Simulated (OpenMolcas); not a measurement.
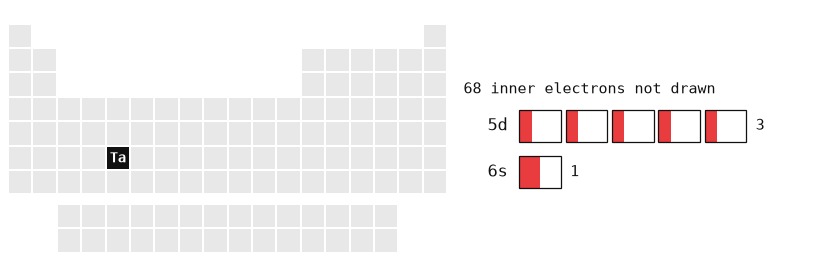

Left, the place of tantalum in the periodic table; right, the outer shells of the leading configuration of the lowest level: a box for each of the 2l + 1 orbitals, shaded by the share of the shell that is filled, with the electron count at the right.

# Multiconfigurational calculation for Ta⁺ (part 1 of 2)

System: Ta⁺.
Method: state-averaged CASSCF, active space 4 electrons in the shells 5d 6s, basis ANO-RCC-VDZP, DKH2 scalar Hamiltonian, spin-orbit coupling by RASSI with atomic mean-field integrals (OpenMolcas).

### Input file
```
&GATEWAY
Coord
1

Ta 0.0 0.0 0.0
Basis=ANO-RCC-VDZP
Group=XYZ
NoMove
AngMom=0.0 0.0 0.0
AMFI
&SEWARD
&RASSCF
FileOrb=start.orb
Symmetry=1
Spin=5
nActEl=4 0 0
Inactive=15 19
Ras2=6 0
CIRoot=15 15 1
SDav=15
CIMx=300
Iter=120 100
PrWF=0.3
OrbListing=Nothing
MaxOrb=0
Atom
>>> COPY $Project.JobIph JOB001
&RASSCF
FileOrb=start.orb
Symmetry=1
Spin=3
nActEl=4 0 0
Inactive=15 19
Ras2=6 0
CIRoot=105 105 1
SDav=105
CIMx=300
Iter=120 100
PrWF=0.3
OrbListing=Nothing
MaxOrb=0
Atom
CIOnly
>>> COPY $Project.JobIph JOB002
&RASSCF
FileOrb=start.orb
Symmetry=1
Spin=1
nActEl=4 0 0
Inactive=15 19
Ras2=6 0
CIRoot=105 105 1
SDav=105
CIMx=300
Iter=120 100
PrWF=0.3
OrbListing=Nothing
MaxOrb=0
Atom
CIOnly
>>> COPY $Project.JobIph JOB003
&RASSI
NrOfJobIphs=3 15 95 78
1 2 3 4 5 6 7 8 9 10 11 12 13 14 15
1 2 3 4 5 6 7 8 9 10 11 12 13 14 15 16 17 18 19 20 21 22 23 24 25 26 27
28 29 30 31 32 33 34 35 36 37 38 39 40 41 42 43 44 45 46 47 48 49 50 51
52 53 54 55 56 57 58 59 60 61 62 63 64 65 66 67 68 69 70 71 72 73 74 75
76 77 78 79 80 81 82 83 84 85 86 87 88 89 90 91 92 93 94 95
1 2 3 4 5 6 7 8 9 10 11 12 13 14 15 16 17 18 19 20 21 22 23 24 25 26 27
28 29 30 31 32 33 34 35 36 37 38 39 40 41 42 43 44 45 46 47 48 49 50 51
52 53 54 55 56 57 58 59 60 61 62 63 64 65 66 67 68 69 70 71 72 73 74 75
76 77 78
IphNames
JOB001
JOB002
JOB003
EJob
SpinOrbit
DIPRint=1.0
SOCoupling=1000.0
Subsets=2
Property=9
'ANGMOM' 1 'ANGMOM' 2 'ANGMOM' 3 'MLTPL  1' 1 'MLTPL  1' 2 'MLTPL  1' 3
'AMFI' 1 'AMFI' 2 'AMFI' 3
SOProperty=3
'ANGMOM' 1 'ANGMOM' 2 'ANGMOM' 3
```

The file start.orb holds starting orbitals from an earlier step. A driver script formed the levels outside the program, from RASSI's spin-orbit matrix and the active-space energies, averaged over the components of each term or state.

Run as:
```bash
OMP_NUM_THREADS=1 MOLCAS_MEM=1689 MOLCAS_PROJECT=a pymolcas a.inp > a.log  # once for each step of the input, in one work folder
```

### The program's output (extracts)
```
--- SEWARD ---
Basis set label: TA.ANO-RCC...7S6P4D2F1G.

      Electronic valence basis set:
      ------------------
      Associated Effective Charge  73.000000 au
      Associated Actual Charge     73.000000 au
      Nuclear Model: Point charge

      Shell  nPrim  nBasis  Cartesian Spherical Contaminant
         s      24       7        X
         p      21       6        X
         d      15       4                 X
         f      11       2                 X
         g       4       1                 X
                  Relativistic Douglas-Kroll-Hess integrals:
                    - DKH order of Hamiltonian: 2
                    - DKH order of Properties : 0
                  Atomic mean-field integrals
--- RASSCF ---
Wave function specifications:
      -----------------------------

      Number of closed shell electrons          68
      Number of electrons in active shells       4
      Max number of holes in RAS1 space          0
      Max nr of electrons in RAS3 space          0
      Number of inactive orbitals               34
      Number of active orbitals                  6
      Number of secondary orbitals              28
      Spin quantum number                      2.0
      State symmetry                             1
Orbital specifications:
      -----------------------

      Symmetry species                           1   2
                                                ag  au
      Frozen orbitals                            0   0
      Inactive orbitals                         15  19
      Active orbitals                            6   0
      RAS1 orbitals                              0   0
      RAS2 orbitals                              6   0
      RAS3 orbitals                              0   0
      Secondary orbitals                        15  13
      Deleted orbitals                           0   0
      Number of basis functions                 36  32
      Number of CSFs                            15
      Number of root(s) required                15
      Iter CI   SX   CI       RASSCF       Energy    max ROT     max BLB   max BLB  Level Ln srch  Step   QN
          iter iter root      energy       change     param      element    value   shift minimum  type update
 Nr of preliminary CI iterations:   1
      Total energies have been shifted. Add               -15000.00 au
        1   1    2    0  -589.64283701    0.00E+00   3.74E-08   13  27 2  2.45E-07   0.05   0.00    SX    NO
        2   1    2    0  -589.64283701   -4.18E-11   1.52E-08   13  27 2 -1.48E-07   0.05   0.00    SX    NO
        3   1    2    0  -589.64283701    7.28E-12   2.31E-08   13  27 2  1.51E-07   0.05   0.00    SX    NO
        4   1    2    0  -589.64283701    7.28E-12   2.59E-08   13  27 2 -1.60E-07   0.05   0.00    SX    NO
      Convergence after  4 iterations
        5   1    2    0  -589.64283701    3.64E-12   2.59E-08   13  27 2  1.73E-07   0.05   0.00    SX    NO
      Natural orbitals and occupation numbers for root  1
      sym 1:   0.271353   0.728647   1.000000   0.271353   0.728647   1.000000
      Natural orbitals and occupation numbers for root  2
      sym 1:   0.767236   0.232764   1.000000   0.232764   0.767236   1.000000
      Natural orbitals and occupation numbers for root  3
      sym 1:   0.283881   1.000000   0.283881   0.716119   0.716119   1.000000
::    RASSCF root number  1 Total energy: -15589.66958997
::    RASSCF root number  2 Total energy: -15589.66958997
::    RASSCF root number  3 Total energy: -15589.66958997
::    RASSCF root number  4 Total energy: -15589.66958997
::    RASSCF root number  5 Total energy: -15589.66958997
::    RASSCF root number  6 Total energy: -15589.66958997
::    RASSCF root number  7 Total energy: -15589.66958997
::    RASSCF root number  8 Total energy: -15589.62788071
::    RASSCF root number  9 Total energy: -15589.62788071
::    RASSCF root number 10 Total energy: -15589.62788071
::    RASSCF root number 11 Total energy: -15589.61435664
::    RASSCF root number 12 Total energy: -15589.61435664
::    RASSCF root number 13 Total energy: -15589.61435664
::    RASSCF root number 14 Total energy: -15589.61435664
::    RASSCF root number 15 Total energy: -15589.61435664
--- RASSCF ---
Wave function specifications:
      -----------------------------

      Number of closed shell electrons          68
      Number of electrons in active shells       4
      Max number of holes in RAS1 space          0
      Max nr of electrons in RAS3 space          0
      Number of inactive orbitals               34
      Number of active orbitals                  6
      Number of secondary orbitals              28
      Spin quantum number                      1.0
      State symmetry                             1
Orbital specifications:
      -----------------------

      Symmetry species                           1   2
                                                ag  au
      Frozen orbitals                            0   0
      Inactive orbitals                         15  19
      Active orbitals                            6   0
      RAS1 orbitals                              0   0
      RAS2 orbitals                              6   0
      RAS3 orbitals                              0   0
      Secondary orbitals                        15  13
      Deleted orbitals                           0   0
      Number of basis functions                 36  32
      Number of CSFs                           105
      Number of root(s) required               105
      Iter CI   SX   CI       RASSCF       Energy    max ROT     max BLB   max BLB  Level Ln srch  Step   QN
          iter iter root      energy       change     param      element    value   shift minimum  type update
 Nr of preliminary CI iterations:   1
        1   1    0    0-15589.55742420    0.00E+00   0.00E+00   15  21 1 -1.51E-02*  0.00   0.00    SX    NO
      Natural orbitals and occupation numbers for root  1
      sym 1:   0.490547   0.758197   0.391043   0.490547   0.758197   1.111469
      Natural orbitals and occupation numbers for root  2
      sym 1:   0.490547   0.391043   0.758197   0.758197   0.490547   1.111469
      Natural orbitals and occupation numbers for root  3
      sym 1:   0.391043   0.758197   0.758197   0.490547   0.490547   1.111469
::    RASSCF root number  1 Total energy: -15589.64501441
::    RASSCF root number  2 Total energy: -15589.64501441
::    RASSCF root number  3 Total energy: -15589.64501441
::    RASSCF root number  4 Total energy: -15589.62660752
::    RASSCF root number  5 Total energy: -15589.62660752
::    RASSCF root number  6 Total energy: -15589.62660752
::    RASSCF root number  7 Total energy: -15589.62660752
::    RASSCF root number  8 Total energy: -15589.62660752
::    RASSCF root number  9 Total energy: -15589.62660752
::    RASSCF root number 10 Total energy: -15589.62660752
::    RASSCF root number 11 Total energy: -15589.61287500
::    RASSCF root number 12 Total energy: -15589.61287500
::    RASSCF root number 13 Total energy: -15589.61287500
::    RASSCF root number 14 Total energy: -15589.61287500
::    RASSCF root number 15 Total energy: -15589.61287500
::    RASSCF root number 16 Total energy: -15589.61287500
::    RASSCF root number 17 Total energy: -15589.61287500
::    RASSCF root number 18 Total energy: -15589.61287500
::    RASSCF root number 19 Total energy: -15589.61287500
::    RASSCF root number 20 Total energy: -15589.60189677
::    RASSCF root number 21 Total energy: -15589.60189677
::    RASSCF root number 22 Total energy: -15589.60189677
::    RASSCF root number 23 Total energy: -15589.60189677
::    RASSCF root number 24 Total energy: -15589.60189677
::    RASSCF root number 25 Total energy: -15589.60189677
::    RASSCF root number 26 Total energy: -15589.60189677
::    RASSCF root number 27 Total energy: -15589.59745919
::    RASSCF root number 28 Total energy: -15589.59745919
::    RASSCF root number 29 Total energy: -15589.59745919
::    RASSCF root number 30 Total energy: -15589.59745919
--- RASSCF ---
Wave function specifications:
      -----------------------------

      Number of closed shell electrons          68
      Number of electrons in active shells       4
      Max number of holes in RAS1 space          0
      Max nr of electrons in RAS3 space          0
      Number of inactive orbitals               34
      Number of active orbitals                  6
      Number of secondary orbitals              28
      Spin quantum number                      0.0
      State symmetry                             1
Orbital specifications:
      -----------------------

      Symmetry species                           1   2
                                                ag  au
      Frozen orbitals                            0   0
      Inactive orbitals                         15  19
      Active orbitals                            6   0
      RAS1 orbitals                              0   0
      RAS2 orbitals                              6   0
      RAS3 orbitals                              0   0
      Secondary orbitals                        15  13
      Deleted orbitals                           0   0
      Number of basis functions                 36  32
      Number of CSFs                           105
      Number of root(s) required               105
      Iter CI   SX   CI       RASSCF       Energy    max ROT     max BLB   max BLB  Level Ln srch  Step   QN
          iter iter root      energy       change     param      element    value   shift minimum  type update
 Nr of preliminary CI iterations:   1
        1   1    0    0-15589.51471780    0.00E+00   0.00E+00   15  21 1 -2.26E-02*  0.00   0.00    SX    NO
      Natural orbitals and occupation numbers for root  1
      sym 1:   0.578509   0.510495   0.412394   0.580227   0.502281   1.416095
      Natural orbitals and occupation numbers for root  2
      sym 1:   0.579170   0.502272   0.412513   0.579574   0.510363   1.416108
      Natural orbitals and occupation numbers for root  3
      sym 1:   0.510473   0.502280   0.412413   0.580158   0.578579   1.416097
::    RASSCF root number  1 Total energy: -15589.62056442
::    RASSCF root number  2 Total energy: -15589.62056442
::    RASSCF root number  3 Total energy: -15589.62056442
::    RASSCF root number  4 Total energy: -15589.62056442
::    RASSCF root number  5 Total energy: -15589.62056442
::    RASSCF root number  6 Total energy: -15589.60229393
::    RASSCF root number  7 Total energy: -15589.60229393
::    RASSCF root number  8 Total energy: -15589.60229393
::    RASSCF root number  9 Total energy: -15589.60229393
::    RASSCF root number 10 Total energy: -15589.60229393
::    RASSCF root number 11 Total energy: -15589.60229393
::    RASSCF root number 12 Total energy: -15589.60229393
::    RASSCF root number 13 Total energy: -15589.60229393
::    RASSCF root number 14 Total energy: -15589.60229393
::    RASSCF root number 15 Total energy: -15589.55168921
::    RASSCF root number 16 Total energy: -15589.55168921
::    RASSCF root number 17 Total energy: -15589.55168921
::    RASSCF root number 18 Total energy: -15589.55168921
::    RASSCF root number 19 Total energy: -15589.55168921
::    RASSCF root number 20 Total energy: -15589.55168921
::    RASSCF root number 21 Total energy: -15589.55168921
::    RASSCF root number 22 Total energy: -15589.55168921
::    RASSCF root number 23 Total energy: -15589.55168921
::    RASSCF root number 24 Total energy: -15589.55168921
::    RASSCF root number 25 Total energy: -15589.55168921
::    RASSCF root number 26 Total energy: -15589.55168921
::    RASSCF root number 27 Total energy: -15589.55168921
::    RASSCF root number 28 Total energy: -15589.55168921
::    RASSCF root number 29 Total energy: -15589.55027412
::    RASSCF root number 30 Total energy: -15589.55027412
```

(Continued in part 2.) Outcome of the run: converged.

The OpenMolcas run behind this took 85 s (wall time) on one thread of Intel Xeon Platinum 8259CL (Skylake/Cascade Lake). The host was shared with other jobs.
